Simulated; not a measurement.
# AlBGeH (quartet): PBE0, B3LYP, BHLYP over a scan of the distance Al1–H4, cc-pVDZ, part 2 of 3

Gaussian basis; cc-pVDZ, all electrons in the functionals. The steps go on from the part before.

### Step 10. PBE0, 3.526 Å

Contents of in.yaml:

```yaml
crystal:
  periodic: [false, false, false]
  atoms:
    - {symbol: Al, position_ang: [0.000000, 0.223110, 1.688662]}
    - {symbol: Ge, position_ang: [0.000000, 0.138456, -0.759674]}
    - {symbol: B, position_ang: [0.000000, -1.568888, 0.409359]}
    - {symbol: H, position_ang: [0.000000, 0.877021, 5.153496]}
basis:
  gaussian: {orbitals: cc-pVDZ}
magnetization: {spin_polarized: true, initial_magnetization: 3}
hamiltonian: {xc: {name: PBE0}}
output: {orbitals: {seedname: orbitals}}
```

Run with:

```bash
> dft run in.yaml --threads 1 --pin off --events-out ev --progress --plain --max-ram 2393MiB
```

Log, shortened:

```text
Functional definition: PBE0
  name "PBE0"
  cite "Adamo & Barone, J. Chem. Phys. 110, 6158 (1999) doi:10.1063/1.478522"
  cite "Perdew, Burke & Ernzerhof, Phys. Rev. Lett. 77, 3865 (1996) doi:10.1103/PhysRevLett.77.3865"
  parent pbe
[...]
686 factors; integrals over basis functions are off by at most 7.6e-4 eV
[...]
mean field -63788.93566260 eV, -2344.2001479070 hartree, gradient 2.5e-5 eV, S^2 3.780057; 5 other end points of the search recorded, 0 dependent functions left out
reference -63788.93569150 eV, -2344.2001489692 hartree; 27, 24 occupied and 37, 40 virtual orbitals, 686 factors
Total energy: -63788.93569150 eV, -2344.2001489692 hartree
```

It took 4.4 s on 1 thread of Intel Xeon 6975P-C, shared host.

From the report: ⟨S²⟩ of the determinant 3.780 (pure quartet: 3.75).

From 1.586 Å: +51.6 kcal/mol.

The fields below are evaluated on a grid from the run's orbitals.

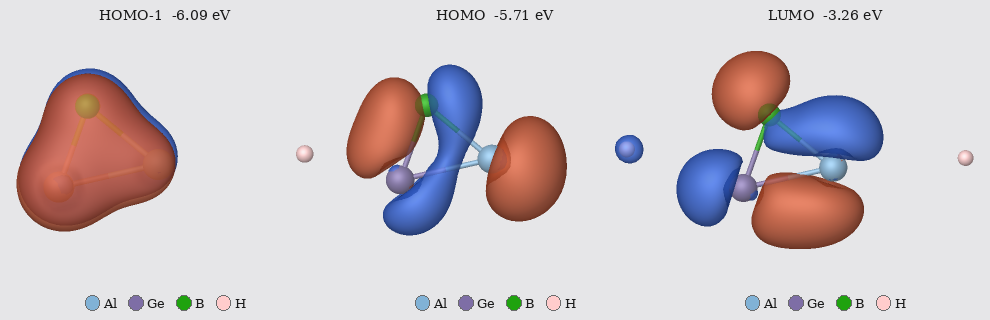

Frontier orbitals at PBE0/cc-pVDZ (alpha spin); each surface holds 70 % of the orbital's density, blue and red mark the sign.

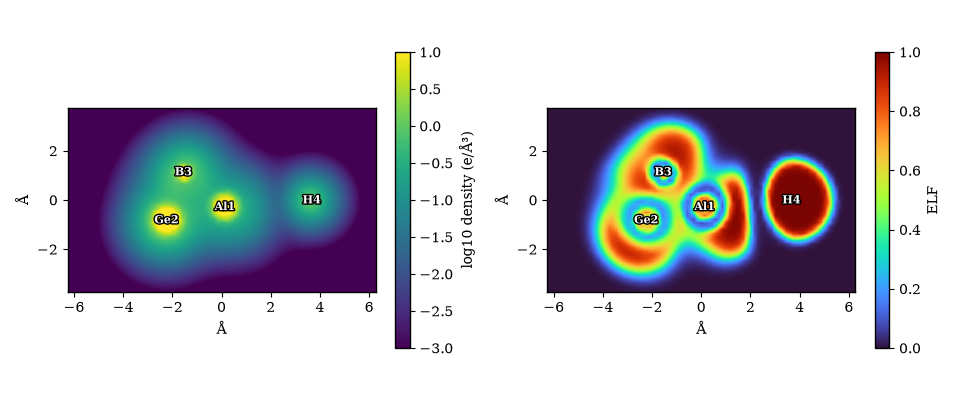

Density (left) and ELF (right) in a plane through or near 4 of the atoms.

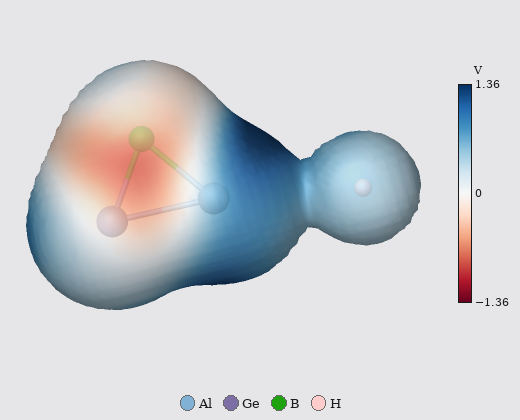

The potential that a unit positive charge feels on the 0.002 e/bohr³ surface, from -0.75 V near B3 to 1.36 V near Al1.

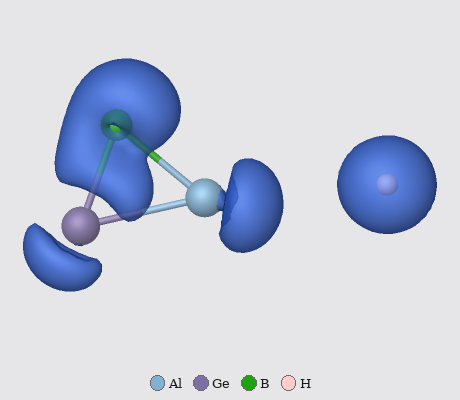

Spin density at ±0.06 e/Å³ (alpha excess blue, beta excess red).

### Step 11. PBE0, 4.331 Å

Contents of in.yaml:

```yaml
crystal:
  periodic: [false, false, false]
  atoms:
    - {symbol: Al, position_ang: [0.000000, 0.221759, 1.681508]}
    - {symbol: Ge, position_ang: [0.000000, 0.137105, -0.766828]}
    - {symbol: B, position_ang: [0.000000, -1.570239, 0.402205]}
    - {symbol: H, position_ang: [0.000000, 1.024961, 5.937377]}
basis:
  gaussian: {orbitals: cc-pVDZ}
magnetization: {spin_polarized: true, initial_magnetization: 3}
hamiltonian: {xc: {name: PBE0}}
output: {forces: true, orbitals: {seedname: orbitals}}
```

The command is unchanged.

Log:

```text
Functional definition: PBE0
  name "PBE0"
  cite "Adamo & Barone, J. Chem. Phys. 110, 6158 (1999) doi:10.1063/1.478522"
  cite "Perdew, Burke & Ernzerhof, Phys. Rev. Lett. 77, 3865 (1996) doi:10.1103/PhysRevLett.77.3865"
  parent pbe
  parameter a = 0.25
  parameter kappa = 0.804
  parameter beta = 0.06672455060314922
  exchange = (1 - a)*pbe_x(kappa = kappa, mu = beta*pi^2/3) + a*exact_x
  correlation = pbe_c(beta = beta)
687 factors; integrals over basis functions are off by at most 7.6e-4 eV
mean field evaluation 1: about -63786.2320 eV, gradient 1.8e1 eV
mean field evaluation 2: about -63778.5839 eV, gradient 3.1e1 eV
mean field evaluation 4: about -63788.8729 eV, gradient 2.5e0 eV
mean field evaluation 8: about -63788.9782 eV, gradient 1.9e-1 eV
mean field evaluation 16: about -63788.9814 eV, gradient 5.4e-3 eV
mean field evaluation 32: about -63788.8810 eV, gradient 6.8e-1 eV
mean field -63788.98142758 eV, -2344.2018297390 hartree, gradient 2.7e-5 eV, S^2 3.780324; 4 other end points of the search recorded, 0 dependent functions left out
the calculation of the forces begins
reference -63788.98145835 eV, -2344.2018308698 hartree; 27, 24 occupied and 37, 40 virtual orbitals, 687 factors
Total energy: -63788.98145835 eV, -2344.2018308698 hartree
Atom 0 at     0.000000     0.221759     1.681508 Å, force     0.000000    -0.287608     0.511720 eV/Å
Atom 1 at     0.000000     0.137105    -0.766828 Å, force     0.000000    -1.733931     0.416741 eV/Å
Atom 2 at     0.000000    -1.570239     0.402205 Å, force    -0.000000     2.019638    -0.944294 eV/Å
Atom 3 at     0.000000     1.024961     5.937377 Å, force    -0.000000     0.001901     0.015832 eV/Å
Dipole moment:     0.000000     0.218022     0.148607 e Å
```

It took 4.4 s on 1 thread of Intel Xeon 6975P-C, shared host.

From the report: ⟨S²⟩ of the determinant 3.780 (pure quartet: 3.75).

From 1.586 Å: +50.5 kcal/mol.

### Step 12. PBE0, 5.329 Å

Contents of in.yaml:

```yaml
crystal:
  periodic: [false, false, false]
  atoms:
    - {symbol: Al, position_ang: [0.000000, 0.220085, 1.672638]}
    - {symbol: Ge, position_ang: [0.000000, 0.135431, -0.775698]}
    - {symbol: B, position_ang: [0.000000, -1.571913, 0.393335]}
    - {symbol: H, position_ang: [0.000000, 1.208371, 6.909195]}
basis:
  gaussian: {orbitals: cc-pVDZ}
magnetization: {spin_polarized: true, initial_magnetization: 3}
hamiltonian: {xc: {name: PBE0}}
output: {orbitals: {seedname: orbitals}}
```

The command is unchanged.

Log, shortened:

```text
Functional definition: PBE0
  name "PBE0"
  cite "Adamo & Barone, J. Chem. Phys. 110, 6158 (1999) doi:10.1063/1.478522"
  cite "Perdew, Burke & Ernzerhof, Phys. Rev. Lett. 77, 3865 (1996) doi:10.1103/PhysRevLett.77.3865"
  parent pbe
[...]
686 factors; integrals over basis functions are off by at most 7.6e-4 eV
[...]
mean field -63788.98531584 eV, -2344.2019726298 hartree, gradient 1.6e-5 eV, S^2 3.780378; 5 other end points of the search recorded, 0 dependent functions left out
reference -63788.98534842 eV, -2344.2019738272 hartree; 27, 24 occupied and 37, 40 virtual orbitals, 686 factors
Total energy: -63788.98534842 eV, -2344.2019738272 hartree
```

It took 4.6 s on 1 thread of Intel Xeon 6975P-C, shared host.

From the report: ⟨S²⟩ of the determinant 3.780 (pure quartet: 3.75).

From 1.586 Å: +50.5 kcal/mol.

### Step 13. B3LYP, 1.264 Å

Contents of in.yaml:

```yaml
crystal:
  periodic: [false, false, false]
  atoms:
    - {symbol: Al, position_ang: [0.000000, 0.226904, 1.708766]}
    - {symbol: Ge, position_ang: [0.000000, 0.142250, -0.739570]}
    - {symbol: B, position_ang: [0.000000, -1.565094, 0.429463]}
    - {symbol: H, position_ang: [0.000000, 0.461318, 2.950840]}
basis:
  gaussian: {orbitals: cc-pVDZ}
magnetization: {spin_polarized: true, initial_magnetization: 3}
hamiltonian: {xc: {name: B3LYP}}
```

The command is unchanged.

Log, shortened:

```text
Functional definition: B3LYP
  name "B3LYP"
  cite "Stephens, Devlin, Chabalowski & Frisch, J. Phys. Chem. 98, 11623 (1994) doi:10.1021/j100096a001"
  cite "Becke, Phys. Rev. A 38, 3098 (1988) doi:10.1103/PhysRevA.38.3098"
  cite "Lee, Yang & Parr, Phys. Rev. B 37, 785 (1988) doi:10.1103/PhysRevB.37.785"
  cite "Vosko, Wilk & Nusair, Can. J. Phys. 58, 1200 (1980) doi:10.1139/p80-159"
[...]
686 factors; integrals over basis functions are off by at most 1.0e-3 eV
[...]
mean field -63803.01380069 eV, -2344.7175099393 hartree, gradient 1.6e-5 eV, S^2 3.757134; 1 other end points of the search recorded, 0 dependent functions left out
reference -63803.01401319 eV, -2344.7175177487 hartree; 27, 24 occupied and 37, 40 virtual orbitals, 686 factors
Total energy: -63803.01401319 eV, -2344.7175177487 hartree
```

It took 2.2 s on 1 thread of Intel Xeon 6975P-C, shared host.

From the report: ⟨S²⟩ of the determinant 3.757 (pure quartet: 3.75).

### Step 14. B3LYP, 1.412 Å

Contents of in.yaml:

```yaml
crystal:
  periodic: [false, false, false]
  atoms:
    - {symbol: Al, position_ang: [0.000000, 0.226656, 1.707451]}
    - {symbol: Ge, position_ang: [0.000000, 0.142002, -0.740885]}
    - {symbol: B, position_ang: [0.000000, -1.565342, 0.428148]}
    - {symbol: H, position_ang: [0.000000, 0.488517, 3.094957]}
basis:
  gaussian: {orbitals: cc-pVDZ}
magnetization: {spin_polarized: true, initial_magnetization: 3}
hamiltonian: {xc: {name: B3LYP}}
```

Launched as before.

Log, shortened:

```text
Functional definition: B3LYP
  name "B3LYP"
  cite "Stephens, Devlin, Chabalowski & Frisch, J. Phys. Chem. 98, 11623 (1994) doi:10.1021/j100096a001"
  cite "Becke, Phys. Rev. A 38, 3098 (1988) doi:10.1103/PhysRevA.38.3098"
  cite "Lee, Yang & Parr, Phys. Rev. B 37, 785 (1988) doi:10.1103/PhysRevB.37.785"
  cite "Vosko, Wilk & Nusair, Can. J. Phys. 58, 1200 (1980) doi:10.1139/p80-159"
[...]
686 factors; integrals over basis functions are off by at most 9.6e-4 eV
[...]
mean field -63803.83010619 eV, -2344.7475086132 hartree, gradient 4.7e-5 eV, S^2 3.757031; 1 other end points of the search recorded, 0 dependent functions left out
reference -63803.83031871 eV, -2344.7475164232 hartree; 27, 24 occupied and 37, 40 virtual orbitals, 686 factors
Total energy: -63803.83031871 eV, -2344.7475164232 hartree
```

Wall time 2.2 s (1 thread of Intel Xeon 6975P-C, shared host).

From the report: ⟨S²⟩ of the determinant 3.757 (pure quartet: 3.75).

### Step 15. B3LYP, 1.586 Å

Contents of in.yaml:

```yaml
crystal:
  periodic: [false, false, false]
  atoms:
    - {symbol: Al, position_ang: [0.000000, 0.226364, 1.705906]}
    - {symbol: Ge, position_ang: [0.000000, 0.141710, -0.742430]}
    - {symbol: B, position_ang: [0.000000, -1.565634, 0.426603]}
    - {symbol: H, position_ang: [0.000000, 0.520464, 3.264233]}
basis:
  gaussian: {orbitals: cc-pVDZ}
magnetization: {spin_polarized: true, initial_magnetization: 3}
hamiltonian: {xc: {name: B3LYP}}
```

Launched as before.

Log, shortened:

```text
Functional definition: B3LYP
  name "B3LYP"
  cite "Stephens, Devlin, Chabalowski & Frisch, J. Phys. Chem. 98, 11623 (1994) doi:10.1021/j100096a001"
  cite "Becke, Phys. Rev. A 38, 3098 (1988) doi:10.1103/PhysRevA.38.3098"
  cite "Lee, Yang & Parr, Phys. Rev. B 37, 785 (1988) doi:10.1103/PhysRevB.37.785"
  cite "Vosko, Wilk & Nusair, Can. J. Phys. 58, 1200 (1980) doi:10.1139/p80-159"
[...]
686 factors; integrals over basis functions are off by at most 8.2e-4 eV
[...]
mean field -63804.08856554 eV, -2344.7570068189 hartree, gradient 4.8e-5 eV, S^2 3.756974; 1 other end points of the search recorded, 0 dependent functions left out
reference -63804.08877657 eV, -2344.7570145741 hartree; 27, 24 occupied and 37, 40 virtual orbitals, 686 factors
Total energy: -63804.08877657 eV, -2344.7570145741 hartree
```

It took 2.2 s on 1 thread of Intel Xeon 6975P-C, shared host.

From the report: ⟨S²⟩ of the determinant 3.757 (pure quartet: 3.75).

### Step 16. B3LYP, 1.713 Å

Contents of in.yaml:

```yaml
crystal:
  periodic: [false, false, false]
  atoms:
    - {symbol: Al, position_ang: [0.000000, 0.226151, 1.704776]}
    - {symbol: Ge, position_ang: [0.000000, 0.141497, -0.743560]}
    - {symbol: B, position_ang: [0.000000, -1.565847, 0.425473]}
    - {symbol: H, position_ang: [0.000000, 0.543834, 3.388060]}
basis:
  gaussian: {orbitals: cc-pVDZ}
magnetization: {spin_polarized: true, initial_magnetization: 3}
hamiltonian: {xc: {name: B3LYP}}
```

The command is unchanged.

Log, shortened:

```text
Functional definition: B3LYP
  name "B3LYP"
  cite "Stephens, Devlin, Chabalowski & Frisch, J. Phys. Chem. 98, 11623 (1994) doi:10.1021/j100096a001"
  cite "Becke, Phys. Rev. A 38, 3098 (1988) doi:10.1103/PhysRevA.38.3098"
  cite "Lee, Yang & Parr, Phys. Rev. B 37, 785 (1988) doi:10.1103/PhysRevB.37.785"
  cite "Vosko, Wilk & Nusair, Can. J. Phys. 58, 1200 (1980) doi:10.1139/p80-159"
[...]
686 factors; integrals over basis functions are off by at most 7.3e-4 eV
[...]
mean field -63804.00964975 eV, -2344.7541067172 hartree, gradient 4.2e-5 eV, S^2 3.757001; 1 other end points of the search recorded, 0 dependent functions left out
reference -63804.00986102 eV, -2344.7541144813 hartree; 27, 24 occupied and 37, 40 virtual orbitals, 686 factors
Total energy: -63804.00986102 eV, -2344.7541144813 hartree
```

Run time: 2.2 s. Hardware: 1 thread of Intel Xeon 6975P-C, shared host.

From the report: ⟨S²⟩ of the determinant 3.757 (pure quartet: 3.75).

From 1.586 Å: +1.8 kcal/mol.

### Step 17. B3LYP, 1.914 Å

Contents of in.yaml:

```yaml
crystal:
  periodic: [false, false, false]
  atoms:
    - {symbol: Al, position_ang: [0.000000, 0.225814, 1.702989]}
    - {symbol: Ge, position_ang: [0.000000, 0.141160, -0.745347]}
    - {symbol: B, position_ang: [0.000000, -1.566184, 0.423686]}
    - {symbol: H, position_ang: [0.000000, 0.580773, 3.583787]}
basis:
  gaussian: {orbitals: cc-pVDZ}
magnetization: {spin_polarized: true, initial_magnetization: 3}
hamiltonian: {xc: {name: B3LYP}}
```

The command is unchanged.

Log, shortened:

```text
Functional definition: B3LYP
  name "B3LYP"
  cite "Stephens, Devlin, Chabalowski & Frisch, J. Phys. Chem. 98, 11623 (1994) doi:10.1021/j100096a001"
  cite "Becke, Phys. Rev. A 38, 3098 (1988) doi:10.1103/PhysRevA.38.3098"
  cite "Lee, Yang & Parr, Phys. Rev. B 37, 785 (1988) doi:10.1103/PhysRevB.37.785"
  cite "Vosko, Wilk & Nusair, Can. J. Phys. 58, 1200 (1980) doi:10.1139/p80-159"
[...]
686 factors; integrals over basis functions are off by at most 9.5e-4 eV
[...]
mean field -63803.65081756 eV, -2344.7409198773 hartree, gradient 2.1e-5 eV, S^2 3.757238; 1 other end points of the search recorded, 0 dependent functions left out
reference -63803.65103095 eV, -2344.7409277194 hartree; 27, 24 occupied and 37, 40 virtual orbitals, 686 factors
Total energy: -63803.65103095 eV, -2344.7409277194 hartree
```

Run time: 2.2 s. Hardware: 1 thread of Intel Xeon 6975P-C, shared host.

From the report: ⟨S²⟩ of the determinant 3.757 (pure quartet: 3.75).

From 1.586 Å: +10.1 kcal/mol.

### Step 18. B3LYP, 2.193 Å

Contents of in.yaml:

```yaml
crystal:
  periodic: [false, false, false]
  atoms:
    - {symbol: Al, position_ang: [0.000000, 0.225346, 1.700510]}
    - {symbol: Ge, position_ang: [0.000000, 0.140692, -0.747826]}
    - {symbol: B, position_ang: [0.000000, -1.566652, 0.421207]}
    - {symbol: H, position_ang: [0.000000, 0.632047, 3.855467]}
basis:
  gaussian: {orbitals: cc-pVDZ}
magnetization: {spin_polarized: true, initial_magnetization: 3}
hamiltonian: {xc: {name: B3LYP}}
```

The command is unchanged.

Log, shortened:

```text
Functional definition: B3LYP
  name "B3LYP"
  cite "Stephens, Devlin, Chabalowski & Frisch, J. Phys. Chem. 98, 11623 (1994) doi:10.1021/j100096a001"
  cite "Becke, Phys. Rev. A 38, 3098 (1988) doi:10.1103/PhysRevA.38.3098"
  cite "Lee, Yang & Parr, Phys. Rev. B 37, 785 (1988) doi:10.1103/PhysRevB.37.785"
  cite "Vosko, Wilk & Nusair, Can. J. Phys. 58, 1200 (1980) doi:10.1139/p80-159"
[...]
686 factors; integrals over basis functions are off by at most 1.0e-3 eV
[...]
mean field -63802.97278742 eV, -2344.7160027294 hartree, gradient 2.3e-5 eV, S^2 3.758421; 3 other end points of the search recorded, 0 dependent functions left out
reference -63802.97300382 eV, -2344.7160106821 hartree; 27, 24 occupied and 37, 40 virtual orbitals, 686 factors
Total energy: -63802.97300382 eV, -2344.7160106821 hartree
```

Wall time 2.8 s (1 thread of Intel Xeon 6975P-C, shared host).

From the report: ⟨S²⟩ of the determinant 3.758 (pure quartet: 3.75).

From 1.586 Å: +25.7 kcal/mol.

### Step 19. B3LYP, 2.577 Å

Contents of in.yaml:

```yaml
crystal:
  periodic: [false, false, false]
  atoms:
    - {symbol: Al, position_ang: [0.000000, 0.224702, 1.697097]}
    - {symbol: Ge, position_ang: [0.000000, 0.140048, -0.751239]}
    - {symbol: B, position_ang: [0.000000, -1.567296, 0.417794]}
    - {symbol: H, position_ang: [0.000000, 0.702617, 4.229393]}
basis:
  gaussian: {orbitals: cc-pVDZ}
magnetization: {spin_polarized: true, initial_magnetization: 3}
hamiltonian: {xc: {name: B3LYP}}
```

Launched as before.

Log, shortened:

```text
Functional definition: B3LYP
  name "B3LYP"
  cite "Stephens, Devlin, Chabalowski & Frisch, J. Phys. Chem. 98, 11623 (1994) doi:10.1021/j100096a001"
  cite "Becke, Phys. Rev. A 38, 3098 (1988) doi:10.1103/PhysRevA.38.3098"
  cite "Lee, Yang & Parr, Phys. Rev. B 37, 785 (1988) doi:10.1103/PhysRevB.37.785"
  cite "Vosko, Wilk & Nusair, Can. J. Phys. 58, 1200 (1980) doi:10.1139/p80-159"
[...]
686 factors; integrals over basis functions are off by at most 8.2e-4 eV
[...]
mean field -63802.05963239 eV, -2344.6824449012 hartree, gradient 2.1e-5 eV, S^2 3.841254; 5 other end points of the search recorded, 0 dependent functions left out
reference -63802.05985277 eV, -2344.6824529999 hartree; 27, 24 occupied and 37, 40 virtual orbitals, 686 factors
Total energy: -63802.05985277 eV, -2344.6824529999 hartree
```

It took 6 s on 1 thread of Intel Xeon 6975P-C, shared host.

From the report: ⟨S²⟩ of the determinant 3.841 (pure quartet: 3.75).

From 1.586 Å: +46.8 kcal/mol.

### Step 20. B3LYP, 2.918 Å

Contents of in.yaml:

```yaml
crystal:
  periodic: [false, false, false]
  atoms:
    - {symbol: Al, position_ang: [0.000000, 0.224130, 1.694066]}
    - {symbol: Ge, position_ang: [0.000000, 0.139476, -0.754270]}
    - {symbol: B, position_ang: [0.000000, -1.567868, 0.414763]}
    - {symbol: H, position_ang: [0.000000, 0.765285, 4.561447]}
basis:
  gaussian: {orbitals: cc-pVDZ}
magnetization: {spin_polarized: true, initial_magnetization: 3}
hamiltonian: {xc: {name: B3LYP}}
```

Same command.

Log, shortened:

```text
Functional definition: B3LYP
  name "B3LYP"
  cite "Stephens, Devlin, Chabalowski & Frisch, J. Phys. Chem. 98, 11623 (1994) doi:10.1021/j100096a001"
  cite "Becke, Phys. Rev. A 38, 3098 (1988) doi:10.1103/PhysRevA.38.3098"
  cite "Lee, Yang & Parr, Phys. Rev. B 37, 785 (1988) doi:10.1103/PhysRevB.37.785"
  cite "Vosko, Wilk & Nusair, Can. J. Phys. 58, 1200 (1980) doi:10.1139/p80-159"
[...]
686 factors; integrals over basis functions are off by at most 7.6e-4 eV
[...]
mean field -63801.70087052 eV, -2344.6692606455 hartree, gradient 3.4e-6 eV, S^2 3.767483; 7 other end points of the search recorded, 0 dependent functions left out
reference -63801.70110185 eV, -2344.6692691468 hartree; 27, 24 occupied and 37, 40 virtual orbitals, 686 factors
Total energy: -63801.70110185 eV, -2344.6692691468 hartree
```

It took 9 s on 1 thread of Intel Xeon 6975P-C, shared host.

From the report: ⟨S²⟩ of the determinant 3.767 (pure quartet: 3.75).

From 1.586 Å: +55.1 kcal/mol.

### Step 21. B3LYP, 3.526 Å

Contents of in.yaml:

```yaml
crystal:
  periodic: [false, false, false]
  atoms:
    - {symbol: Al, position_ang: [0.000000, 0.223110, 1.688662]}
    - {symbol: Ge, position_ang: [0.000000, 0.138456, -0.759674]}
    - {symbol: B, position_ang: [0.000000, -1.568888, 0.409359]}
    - {symbol: H, position_ang: [0.000000, 0.877021, 5.153496]}
basis:
  gaussian: {orbitals: cc-pVDZ}
magnetization: {spin_polarized: true, initial_magnetization: 3}
hamiltonian: {xc: {name: B3LYP}}
```

The command is unchanged.

Log, shortened:

```text
Functional definition: B3LYP
  name "B3LYP"
  cite "Stephens, Devlin, Chabalowski & Frisch, J. Phys. Chem. 98, 11623 (1994) doi:10.1021/j100096a001"
  cite "Becke, Phys. Rev. A 38, 3098 (1988) doi:10.1103/PhysRevA.38.3098"
  cite "Lee, Yang & Parr, Phys. Rev. B 37, 785 (1988) doi:10.1103/PhysRevB.37.785"
  cite "Vosko, Wilk & Nusair, Can. J. Phys. 58, 1200 (1980) doi:10.1139/p80-159"
[...]
686 factors; integrals over basis functions are off by at most 7.6e-4 eV
[...]
mean field -63801.84408573 eV, -2344.6745237074 hartree, gradient 1.3e-5 eV, S^2 3.768080; 8 other end points of the search recorded, 0 dependent functions left out
reference -63801.84432895 eV, -2344.6745326456 hartree; 27, 24 occupied and 37, 40 virtual orbitals, 686 factors
Total energy: -63801.84432895 eV, -2344.6745326456 hartree
```

It took 6.5 s on 1 thread of Intel Xeon 6975P-C, shared host.

From the report: ⟨S²⟩ of the determinant 3.768 (pure quartet: 3.75).

From 1.586 Å: +51.8 kcal/mol.

### Step 22. B3LYP, 4.331 Å

Contents of in.yaml:

```yaml
crystal:
  periodic: [false, false, false]
  atoms:
    - {symbol: Al, position_ang: [0.000000, 0.221759, 1.681508]}
    - {symbol: Ge, position_ang: [0.000000, 0.137105, -0.766828]}
    - {symbol: B, position_ang: [0.000000, -1.570239, 0.402205]}
    - {symbol: H, position_ang: [0.000000, 1.024961, 5.937377]}
basis:
  gaussian: {orbitals: cc-pVDZ}
magnetization: {spin_polarized: true, initial_magnetization: 3}
hamiltonian: {xc: {name: B3LYP}}
```

Launched as before.

Log, shortened:

```text
Functional definition: B3LYP
  name "B3LYP"
  cite "Stephens, Devlin, Chabalowski & Frisch, J. Phys. Chem. 98, 11623 (1994) doi:10.1021/j100096a001"
  cite "Becke, Phys. Rev. A 38, 3098 (1988) doi:10.1103/PhysRevA.38.3098"
  cite "Lee, Yang & Parr, Phys. Rev. B 37, 785 (1988) doi:10.1103/PhysRevB.37.785"
  cite "Vosko, Wilk & Nusair, Can. J. Phys. 58, 1200 (1980) doi:10.1139/p80-159"
[...]
687 factors; integrals over basis functions are off by at most 7.6e-4 eV
[...]
mean field -63801.89221795 eV, -2344.6762925338 hartree, gradient 1.7e-5 eV, S^2 3.768512; 8 other end points of the search recorded, 0 dependent functions left out
reference -63801.89248360 eV, -2344.6763022963 hartree; 27, 24 occupied and 37, 40 virtual orbitals, 687 factors
Total energy: -63801.89248360 eV, -2344.6763022963 hartree
```

Run time: 7 s. Hardware: 1 thread of Intel Xeon 6975P-C, shared host.

From the report: ⟨S²⟩ of the determinant 3.769 (pure quartet: 3.75).

From 1.586 Å: +50.6 kcal/mol.

### Step 23. B3LYP, 5.329 Å

Contents of in.yaml:

```yaml
crystal:
  periodic: [false, false, false]
  atoms:
    - {symbol: Al, position_ang: [0.000000, 0.220085, 1.672638]}
    - {symbol: Ge, position_ang: [0.000000, 0.135431, -0.775698]}
    - {symbol: B, position_ang: [0.000000, -1.571913, 0.393335]}
    - {symbol: H, position_ang: [0.000000, 1.208371, 6.909195]}
basis:
  gaussian: {orbitals: cc-pVDZ}
magnetization: {spin_polarized: true, initial_magnetization: 3}
hamiltonian: {xc: {name: B3LYP}}
```

Launched as before.

Log, shortened:

```text
Functional definition: B3LYP
  name "B3LYP"
  cite "Stephens, Devlin, Chabalowski & Frisch, J. Phys. Chem. 98, 11623 (1994) doi:10.1021/j100096a001"
  cite "Becke, Phys. Rev. A 38, 3098 (1988) doi:10.1103/PhysRevA.38.3098"
  cite "Lee, Yang & Parr, Phys. Rev. B 37, 785 (1988) doi:10.1103/PhysRevB.37.785"
  cite "Vosko, Wilk & Nusair, Can. J. Phys. 58, 1200 (1980) doi:10.1139/p80-159"
[...]
686 factors; integrals over basis functions are off by at most 7.6e-4 eV
[...]
mean field -63801.90083567 eV, -2344.6766092293 hartree, gradient 1.7e-5 eV, S^2 3.768608; 8 other end points of the search recorded, 0 dependent functions left out
reference -63801.90111513 eV, -2344.6766194990 hartree; 27, 24 occupied and 37, 40 virtual orbitals, 686 factors
Total energy: -63801.90111513 eV, -2344.6766194990 hartree
```

It took 7 s on 1 thread of Intel Xeon 6975P-C, shared host.

From the report: ⟨S²⟩ of the determinant 3.769 (pure quartet: 3.75).

From 1.586 Å: +50.4 kcal/mol.

(Part 2 of 3 ends here.)
